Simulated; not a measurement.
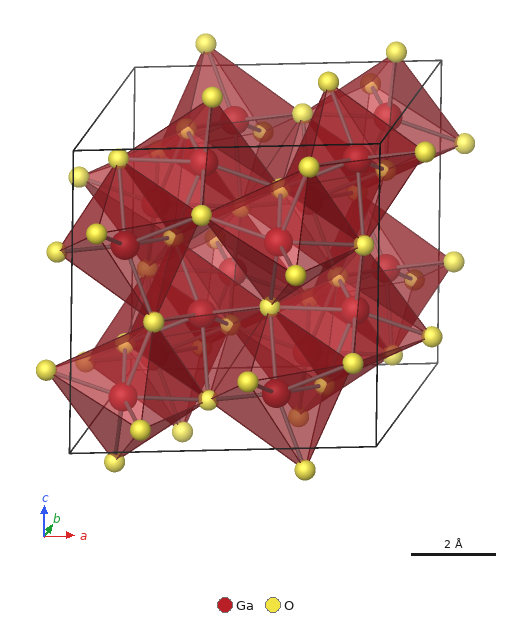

**Figure 1.** The input geometry (polyhedral view of the cell of the calculation, seen slightly off an axis; polyhedra are completed across the faces of the cell). An atom can appear more than once, as a periodic image.

**Single-point calculation of Ga$_{2}$O$_{3}$**

System: Ga$_{2}$O$_{3}$ (40 atoms in the cell).
Method: DFT PBE, scalar-relativistic, plane waves, PAW, no spin polarisation.

The structure derives from an entry of the Crystallography Open Database.

### Input
```yaml
crystal:
  lattice:
    - [0.0, 5.8399689771, 4.5409452392]
    - [-5.0575614914, -2.9199844885, 4.5409452392]
    - [5.0575614914, -2.9199844885, 4.5409452392]
  atoms:
    - { symbol: Ga, position: [0.3558404579, 0.3558404579, 0.3558404579] }
    - { symbol: Ga, position: [0.3558404579, 0.8558404579, 0.8558404579] }
    - { symbol: Ga, position: [0.8558404579, 0.8558404579, 0.3558404579] }
    - { symbol: Ga, position: [0.8558404579, 0.3558404579, 0.8558404579] }
    - { symbol: Ga, position: [0.1441595421, 0.1441595421, 0.1441595421] }
    - { symbol: Ga, position: [0.1441595421, 0.6441595421, 0.6441595421] }
    - { symbol: Ga, position: [0.6441595421, 0.6441595421, 0.1441595421] }
    - { symbol: Ga, position: [0.6441595421, 0.1441595421, 0.6441595421] }
    - { symbol: Ga, position: [0.6441595421, 0.6441595421, 0.6441595421] }
    - { symbol: Ga, position: [0.6441595421, 0.1441595421, 0.1441595421] }
    - { symbol: Ga, position: [0.1441595421, 0.1441595421, 0.6441595421] }
    - { symbol: Ga, position: [0.1441595421, 0.6441595421, 0.1441595421] }
    - { symbol: Ga, position: [0.8558404579, 0.8558404579, 0.8558404579] }
    - { symbol: Ga, position: [0.8558404579, 0.3558404579, 0.3558404579] }
    - { symbol: Ga, position: [0.3558404579, 0.3558404579, 0.8558404579] }
    - { symbol: Ga, position: [0.3558404579, 0.8558404579, 0.3558404579] }
    - { symbol: O, position: [0.75, 0.5984341713, 0.4015658287] }
    - { symbol: O, position: [0.75, 0.0984341713, 0.9015658287] }
    - { symbol: O, position: [0.25, 0.0984341713, 0.4015658287] }
    - { symbol: O, position: [0.25, 0.5984341713, 0.9015658287] }
    - { symbol: O, position: [0.4015658287, 0.75, 0.5984341713] }
    - { symbol: O, position: [0.4015658287, 0.25, 0.0984341713] }
    - { symbol: O, position: [0.9015658287, 0.25, 0.5984341713] }
    - { symbol: O, position: [0.9015658287, 0.75, 0.0984341713] }
    - { symbol: O, position: [0.5984341713, 0.4015658287, 0.75] }
    - { symbol: O, position: [0.5984341713, 0.9015658287, 0.25] }
    - { symbol: O, position: [0.0984341713, 0.9015658287, 0.75] }
    - { symbol: O, position: [0.0984341713, 0.4015658287, 0.25] }
    - { symbol: O, position: [0.25, 0.4015658287, 0.5984341713] }
    - { symbol: O, position: [0.25, 0.9015658287, 0.0984341713] }
    - { symbol: O, position: [0.75, 0.9015658287, 0.5984341713] }
    - { symbol: O, position: [0.75, 0.4015658287, 0.0984341713] }
    - { symbol: O, position: [0.5984341713, 0.25, 0.4015658287] }
    - { symbol: O, position: [0.5984341713, 0.75, 0.9015658287] }
    - { symbol: O, position: [0.0984341713, 0.75, 0.4015658287] }
    - { symbol: O, position: [0.0984341713, 0.25, 0.9015658287] }
    - { symbol: O, position: [0.4015658287, 0.5984341713, 0.25] }
    - { symbol: O, position: [0.4015658287, 0.0984341713, 0.75] }
    - { symbol: O, position: [0.9015658287, 0.0984341713, 0.25] }
    - { symbol: O, position: [0.9015658287, 0.5984341713, 0.75] }
basis:
  ecutwfc: 420
  xc_grid: 2
kpoints:
  mp_grid: { grid: [2, 2, 2], shift: [0.5, 0.5, 0.5] }
hamiltonian:
  xc: pbe
scf:
  occupations: { method: gaussian, width: 0.01 }
output:
  forces: true
  stress: true
  eigenvalues: true
```

Run on 8 threads of AMD EPYC (Zen 3), 189 GiB of memory available, shared host.

Command:
```bash
dft run input.yaml --threads 8 --pin off --max-ram 22528MiB --backend cpu --events-out ev --progress --plain --runs-dir out
```

### Log
```
Engine: dft, x86_64-unknown-linux-gnu
Pseudopotentials: kind: paw
Pseudopotential: Ga, paw, valence charge 13, recommended cutoff 420 eV (normal), Ga.paw
Pseudopotential: O, paw, valence charge 6, recommended cutoff 420 eV (normal), O.paw
Functional definition: PBE
  parameter kappa = 0.804
  parameter beta = 0.06672455060314922
  exchange = pbe_x(kappa = kappa, mu = beta*pi^2/3)
  correlation = pbe_c(beta = beta)
Crystal: 40 atoms, lattice volume = 402.364 Å³
Basis set: ecut = 420 eV, 7815 PW (Γ), exchange–correlation on 100×100×100 points (8 copies of the dense FFT grid, shifted against one another)
Bands: 216, of which v1, the nominal top of the filled ones, is band 176 counted from 1 (175 counted from 0)
Symmetry: 48 space group operations
Space group: R-3c (ITA 167), of the structure as read, at distance tolerance 7.4e-5 Å
k-points: 2 of 8
Non-local potential: Ga, projectors of the file, l = 0: 2, l = 1: 2, l = 2: 3, l = 3: 1
Non-local potential: O, projectors of the file, l = 0: 2, l = 1: 2, l = 2: 1
PAW form: soft (Blöchl's): semilocal exchange-correlation on the pseudo side does not see the compensation charge
PAW one-centre angular grid: Ga, 590 points (default); XC on 64 Gauss nodes
PAW one-centre angular grid: O, 110 points (default); XC on 64 Gauss nodes
Initial density: superposition of atomic densities (neutral atoms: chi_scale 0, normalization atom), corrected by the library's trained network
Initial wavefunctions: pseudopotential atomic-orbital guess
Functional: x = pbe(κ = 0.804, μ = 0.2195149727645171), c = pbe(β = 0.06672455060314922)
SCF iter   1: F=—  HF=-74159.261635 eV  |F-HF|=—  |Δ(HF+E_count)|=         —  Δρ=1.07e-3  dr2=1.16e-3  ethr=1.77e-3  ⟨swp⟩=6.0  Hψ=1484  notcnv=0  defer=44
preconditioner: auto → Resta (q_TF=auto, 2.668 Å⁻¹)  ε∞=4.8  [insulator: Δε(μ)=3.801 eV  Ē_g=17.806 eV  σ=0.010 eV  W_gap=1.00  n_scr=134 (ndim 8)  ℏωp=34.7 eV  f_vac=0.017  D(μ)=0.00/eV (n_scr^D=0)  ε∞_Penn≈4.8]
SCF iter   2: F=—  HF=-74159.263731 eV  |F-HF|=—  |Δ(HF+E_count)|=   2.10e-3  Δρ=5.82e-4  dr2=3.10e-4  ethr=3.30e-7  ⟨swp⟩=3.0  Hψ=1048  notcnv=0  defer=62
SCF iter   3: F=—  HF=-74159.265479 eV  |F-HF|=—  |Δ(HF+E_count)|=   1.75e-3  Δρ=1.93e-4  dr2=6.50e-5  ethr=8.81e-8  ⟨swp⟩=2.0  Hψ=715  notcnv=0  defer=38
automatic band count: iteration 3 solves 204 bands in place of 216: the levels show a gap, and the empty bands left out lie too high to hold charge; the band table lists the bands solved (type scf.n_extra_bands for more)
SCF iter   4: F=—  HF=-74159.264622 eV  |F-HF|=—  |Δ(HF+E_count)|=   8.57e-4  Δρ=4.77e-5  dr2=4.48e-6  ethr=1.85e-8  ⟨swp⟩=2.0  Hψ=707  notcnv=0  defer=38
SCF iter   5: F=—  HF=-74159.264764 eV  |F-HF|=—  |Δ(HF+E_count)|=   1.43e-4  Δρ=1.33e-5  dr2=4.31e-7  ethr=1.27e-9  ⟨swp⟩=2.0  Hψ=715  notcnv=0  defer=38
SCF iter   6: F=-74159.264765 eV  HF=-74159.264765 eV  |F-HF|=1.30e-8  |Δ(HF+E_count)|=   1.11e-6  Δρ=5.11e-6  dr2=8.65e-8  ethr=2.84e-11  ⟨swp⟩=10.5  Hψ=1861  notcnv=0
SCF 1 converged in 6 iterations: F = -74159.264765 eV  dr2 = 8.65e-8
  greatest PAW one-centre occupation: 0.998 electrons in one spin orbital (limit 2), on the Ga atom at site 11 (counted from 0), in its partial waves of l = 2
```

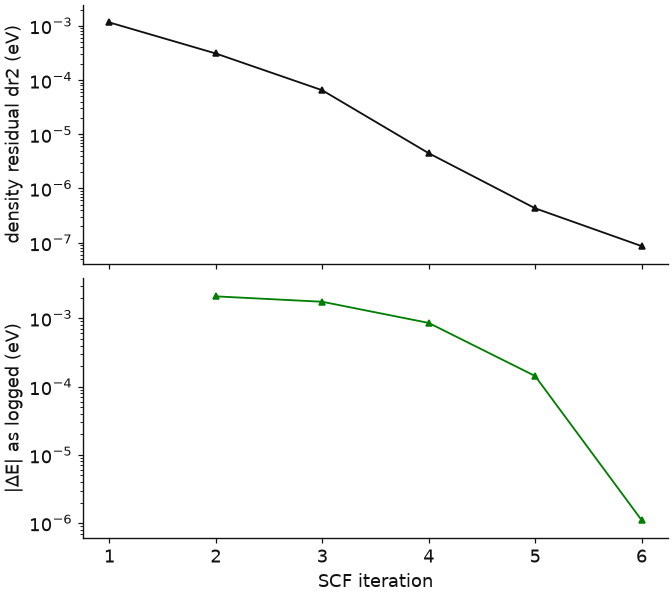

**Figure 2.** Convergence of the self-consistent field: density residual dr2 and size of the energy change against the SCF iteration. The residual falls at every step.

```
SCF converged after 6 iterations
Free energy (F): -74159.264765 eV
Harris-Foulkes:  -74159.264765 eV  (|F-HF|=1.30e-8)
Internal energy: -74159.264765 eV  (E = F + TS)
E sigma→0 (E₀):  -74159.264765 eV
Fermi energy:    10.459247 eV
--- Per-component energies (eV) ---
  E_band       = -155.317973
  E_kinetic    = 6068.331835
  E_local      = -34654.476301  (includes V_loc(G=0)·N_el)
  E_nonlocal   = 8090.705465
  E_hartree    = 15609.067801
  E_xc         = -2844.795101
  E_vxc        = -3155.457383  (∫ρ·V_xc dr)
  E_paw        = -35783.975218  (= ΣΔE_a)
  E_vpaw       = -7722.564100  (= ΣTr[D̂ρ^β])
  E_aug_tail   = 0.057019  (compensation charges beyond the density's cutoff)
  E_ewald      = -30644.180267
  E_smearing   = -0.000000  (= −TS)
  E_closure    = 0.000000  (closes the sum)
  Σ components = -74159.264765   (vs F -74159.264765, Δ=0.00e0)
--- Forces (eV/Å), atoms counted from 1 ---
  atom   1  Ga    -0.00000000     0.00000000     0.00085293
  atom   2  Ga    -0.00000000     0.00000000     0.00085293
  atom   3  Ga    -0.00000000     0.00000000     0.00085293
  atom   4  Ga    -0.00000000     0.00000000     0.00085293
  atom   5  Ga    -0.00000000    -0.00000000    -0.00085293
  atom   6  Ga    -0.00000000    -0.00000000    -0.00085293
  atom   7  Ga    -0.00000000    -0.00000000    -0.00085293
  atom   8  Ga    -0.00000000    -0.00000000    -0.00085293
  atom   9  Ga     0.00000000    -0.00000000    -0.00085293
  atom  10  Ga     0.00000000    -0.00000000    -0.00085293
  atom  11  Ga     0.00000000    -0.00000000    -0.00085293
  atom  12  Ga     0.00000000    -0.00000000    -0.00085293
  atom  13  Ga     0.00000000     0.00000000     0.00085293
  atom  14  Ga     0.00000000     0.00000000     0.00085293
  atom  15  Ga     0.00000000     0.00000000     0.00085293
  atom  16  Ga     0.00000000     0.00000000     0.00085293
  atom  17  O      0.00130062     0.00000000     0.00000000
  atom  18  O      0.00130062     0.00000000    -0.00000000
  atom  19  O      0.00130062     0.00000000    -0.00000000
  atom  20  O      0.00130062    -0.00000000     0.00000000
  atom  21  O     -0.00065031     0.00112637    -0.00000000
  atom  22  O     -0.00065031     0.00112637    -0.00000000
  atom  23  O     -0.00065031     0.00112637    -0.00000000
  atom  24  O     -0.00065031     0.00112637    -0.00000000
  atom  25  O     -0.00065031    -0.00112637     0.00000000
  atom  26  O     -0.00065031    -0.00112637     0.00000000
  atom  27  O     -0.00065031    -0.00112637     0.00000000
  atom  28  O     -0.00065031    -0.00112637     0.00000000
  atom  29  O     -0.00130062     0.00000000     0.00000000
  atom  30  O     -0.00130062     0.00000000     0.00000000
  atom  31  O     -0.00130062     0.00000000     0.00000000
  atom  32  O     -0.00130062     0.00000000     0.00000000
  atom  33  O      0.00065031    -0.00112637     0.00000000
  atom  34  O      0.00065031    -0.00112637     0.00000000
  atom  35  O      0.00065031    -0.00112637     0.00000000
  atom  36  O      0.00065031    -0.00112637     0.00000000
  atom  37  O      0.00065031     0.00112637    -0.00000000
  atom  38  O      0.00065031     0.00112637    -0.00000000
  atom  39  O      0.00065031     0.00112637    -0.00000000
  atom  40  O      0.00065031     0.00112637    -0.00000000
  max |Σ_I F_I| component: 7.81e-18 eV/Å
--- Stress (GPa, compression-positive) ---
        0.045825       0.000000       0.000000
        0.000000       0.045825      -0.000000
       -0.000000      -0.000000       0.032651
  P = ⅓ Tr σ = 0.0414 GPa (0.414 kbar)
--- Band table (eV) ---
  k-point 0: bands = ["-9.8485", "-9.2631", "-9.2631", "-9.2631", "-8.8691", "-8.8691", "-8.8691", "-8.5387", "-8.4307", "-8.4307", "-8.4307", "-8.3171", "-8.3171", "-8.3171", "-8.2668", "-8.2668", "-8.2668", "-8.2284", "-8.2284", "-8.1927", "-8.1927", "-8.1585", "-8.1585", "-8.1585", "-4.1244", "-4.1244", "-4.1104", "-4.1104", "-4.1104", "-4.0644", "-4.0644", "-4.0644", "-4.0568", "-4.0568", "-4.0568", "-4.0418", "-4.0418", "-4.0359", "-4.0359", "-4.0359",
      "-4.0332", "-4.0200", "-4.0165", "-4.0165", "-4.0165", "-3.9965", "-3.9965", "-3.9965", "-3.9709", "-3.9709", "-3.9709", "-3.9563", "-3.9563", "-3.9563", "-3.9512", "-3.9512", "-3.9188", "-3.9188", "-3.9188", "-3.9140", "-3.9140", "-3.8750", "-3.8750", "-3.8750", "-3.8693", "-3.8693", "-3.8693", "-3.8535", "-3.8535", "-3.8535", "-3.8390", "-3.8390", "-3.8234", "-3.8234", "-3.8234", "-3.7861", "-3.7861", "-3.7834", "-3.7834", "-3.7834",
      "-3.7790", "-3.7790", "-3.7790", "-3.7730", "-3.7357", "-3.7357", "-3.7357", "-3.7352", "-3.7164", "-3.7164", "-3.7164", "-3.5716", "-3.5716", "-3.5716", "-3.5158", "-3.5158", "-3.3221", "-3.3221", "-3.3221", "-3.1251", "-3.1251", "-3.0730", "-3.0730", "-3.0730", "1.9751", "2.2028", "2.2028", "2.2028", "2.7214", "3.0946", "3.0946", "3.0946", "3.1515", "3.1515", "3.1515", "3.4617", "3.8875", "3.8875", "3.9635", "3.9635",
      "3.9635", "4.8851", "4.8851", "4.8851", "5.0760", "5.0760", "5.0760", "5.2828", "5.2828", "5.2828", "5.5065", "5.5099", "5.5099", "5.7354", "6.1685", "6.1685", "6.1685", "6.3865", "6.3865", "6.3865", "6.3909", "6.3909", "6.3909", "6.7523", "6.7523", "6.9628", "6.9932", "6.9932", "6.9932", "7.0131", "7.0131", "7.0131", "7.4958", "7.4958", "7.4958", "7.7459", "7.7459", "7.7459", "7.9808", "7.9808",
      "7.9808", "8.0707", "8.0707", "8.1127", "8.1127", "8.1127", "8.2105", "8.2105", "8.2105", "8.2488", "8.2488", "8.2586", "8.2586", "8.2586", "8.3889", "8.3889", "12.3613", "14.5062", "14.5062", "14.5062", "14.7344", "14.7344", "14.7344", "14.9970", "15.0833", "15.2997", "15.2997", "15.2997", "15.6080", "15.6080", "15.6080", "17.1606", "17.1610", "17.1610", "17.1610", "17.8105", "18.3871", "18.3871", "18.3871", "18.6580",
      "18.8536", "18.8536", "18.9009", "18.9009"]
  k-point 1: bands = ["-9.8155", "-9.3281", "-9.2873", "-9.2873", "-8.8976", "-8.8189", "-8.8189", "-8.4971", "-8.4190", "-8.4190", "-8.3850", "-8.3566", "-8.3566", "-8.2747", "-8.2602", "-8.2498", "-8.2481", "-8.2478", "-8.2478", "-8.2030", "-8.1938", "-8.1778", "-8.1771", "-8.1771", "-4.1174", "-4.1174", "-4.1163", "-4.1140", "-4.1084", "-4.0826", "-4.0826", "-4.0728", "-4.0531", "-4.0524", "-4.0522", "-4.0445", "-4.0445", "-4.0377", "-4.0373", "-4.0373",
      "-4.0262", "-4.0103", "-4.0103", "-4.0101", "-4.0019", "-4.0016", "-4.0016", "-3.9824", "-3.9824", "-3.9779", "-3.9760", "-3.9732", "-3.9653", "-3.9653", "-3.9376", "-3.9269", "-3.9194", "-3.9156", "-3.9127", "-3.9105", "-3.9105", "-3.9005", "-3.8835", "-3.8835", "-3.8787", "-3.8787", "-3.8708", "-3.8619", "-3.8513", "-3.8513", "-3.8384", "-3.8151", "-3.8149", "-3.8135", "-3.8120", "-3.8120", "-3.8065", "-3.7936", "-3.7848", "-3.7814",
      "-3.7814", "-3.7681", "-3.7681", "-3.7475", "-3.7466", "-3.7466", "-3.7228", "-3.7119", "-3.6723", "-3.6263", "-3.6263", "-3.6255", "-3.6200", "-3.5696", "-3.5696", "-3.5483", "-3.3905", "-3.3905", "-3.2204", "-3.2035", "-3.0853", "-3.0793", "-3.0793", "-3.0363", "1.9188", "2.2998", "2.4608", "2.6378", "2.6378", "2.7290", "2.7290", "2.8825", "3.0851", "3.0851", "3.1184", "3.3270", "4.0318", "4.0318", "4.1415", "4.2521",
      "4.4371", "4.6952", "4.7015", "4.7015", "5.0032", "5.0032", "5.0452", "5.0933", "5.1771", "5.5630", "5.5630", "5.7122", "5.7990", "5.7990", "5.8694", "5.9573", "6.1116", "6.2144", "6.2144", "6.3646", "6.3766", "6.4254", "6.4627", "6.4627", "6.7353", "7.0907", "7.0907", "7.1843", "7.1901", "7.2099", "7.3291", "7.3291", "7.4058", "7.4058", "7.5726", "7.7084", "7.7094", "7.7390", "7.7390", "7.8342",
      "7.9114", "8.0112", "8.0600", "8.0641", "8.0913", "8.0913", "8.1236", "8.1260", "8.1260", "8.1995", "8.1995", "8.2132", "8.3130", "8.3130", "8.4179", "8.5572", "12.5983", "14.2259", "14.3164", "14.3164", "14.7522", "14.8700", "14.8700", "15.0799", "15.2941", "15.2941", "15.5705", "15.6173", "15.6470", "15.6470", "16.3260", "16.4064", "17.3522", "17.3670", "17.3670", "17.4190", "17.5476", "17.6326", "17.6326", "18.0189",
      "18.2678", "18.2678", "18.4670", "19.0515"]
```

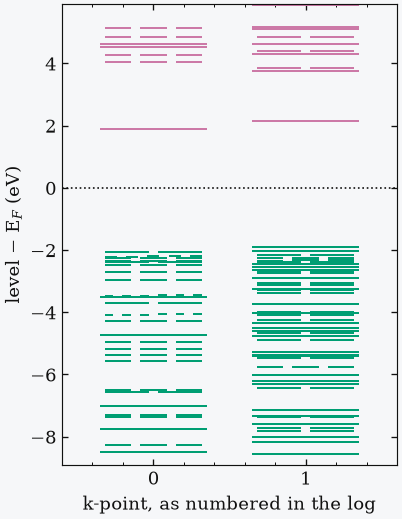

**Figure 3.** Kohn–Sham levels near the Fermi level (dotted) at the few k-points that the log prints; levels within 0.02 eV of each other stand side by side. Among these points the highest filled and lowest empty levels are 3.80 eV apart, which is the gap on the mesh.

### Key numbers

| quantity | value |
| --- | --- |
| outcome | converged |
| space group (tolerance 0.01 Å) | R-3c (167) |
| electrons treated | 352 |
| free energy | −74159.2648 eV |
| Fermi energy | 10.459 eV |
| gap on the k-point mesh | 3.80 eV |
| pressure | 0.04 GPa |
| largest force (length of the vector) | 0.001 eV/Å |
| wall time | 5.4 s (CPU time 27 s) |
| peak memory | 1.1 GiB |
